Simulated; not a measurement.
# Mg_i in AlN: formation energy and charge states

A Mg interstitial, placed in a void of the lattice (Mg_i) in AlN (P6₃mc), in a supercell of 72 atoms. The energies are r²SCAN results of an electronic-structure code. Formation energies are given with chemical potentials of the pure elements. The solid line is the lowest formation energy, dotted lines continue each charge state, and the slope is the charge.

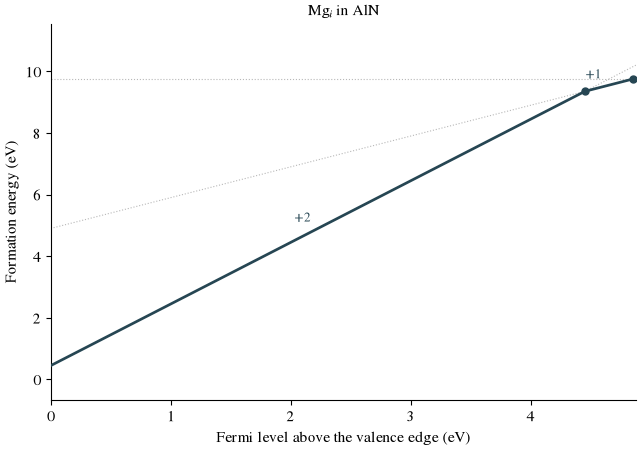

**Which charge state is the lowest with the Fermi level 2.0 eV above the valence edge, and what does the defect cost there?** +2, at 4.45 eV.

**Where is the level ε(+2/+1)?** 4.45 eV above the valence edge, which is 0.42 eV below the conduction edge.

**Does it act as a donor or an acceptor when the Fermi level is in the middle of the gap?** As a donor: it is positively charged.

Levels within about 0.2 eV of a band edge can't be told from shallow ones in a cell of 72 atoms. Charge states from +2 to 0 were run. Only this site was run; in some charge states another one may be lower. The corrections for finite cell size reach 1.45 eV. The gap is 4.88 eV in r²SCAN, as a rule still less than the measured one. The chemical potential of Mg is that of the pure element; where a compound with the host's elements holds it more firmly, the true limit is lower, which raises all these energies alike and leaves the levels alone.

Values given without a source come from calculations.

Measured cost of this study's runs, whether or not they are used above, all on 4 threads of Arm Neoverse V2, shared host:

| run | level | formula | atoms | charge | k-mesh | cutoff | runs | wall time |
| --- | --- | --- | --- | --- | --- | --- | --- | --- |
| relaxation of atoms | r2SCAN | MgAl36N36 | 73 | 0 | 1×1×1 | 500 eV | 1 | 1.9 min |
| relaxation of atoms | r2SCAN, spin-polarised | MgAl36N36 | 73 | +1 | 1×1×1 | 500 eV | 1 | 5.2 min |
| relaxation of atoms | r2SCAN | MgAl36N36 | 73 | +2 | 1×1×1 | 500 eV | 1 | 75 s |
| relaxation of atoms and bands | r2SCAN | AlN | 8 | 0 | 3×3×1 | 500 eV | 1 | 9.8 s |
| SCF, from a saved state | r2SCAN | MgAl36N36 | 73 | 0 | 2×2×2 | 500 eV | 3 | 60 to 76 s each |
| SCF and fields at the nuclei, from a saved state | r2SCAN, spin-polarised | MgAl36N36 | 73 | +1 | 2×2×2 | 500 eV | 1 | 3.5 min |
| SCF, from a saved state | r2SCAN | MgAl36N36 | 73 | +2 | 2×2×2 | 500 eV | 1 | 72 s |
| SCF and bands | r2SCAN | AlN | 8 | 0 | 6×6×2 | 500 eV | 1 | 6.8 s |
| place-levels (post-processing) | r2SCAN | MgAl36N36 | 73 | 0 | – | – | 1 | 0.3 s |

Each time is that of one step. Some steps read the files of earlier runs, which need not all be listed here.
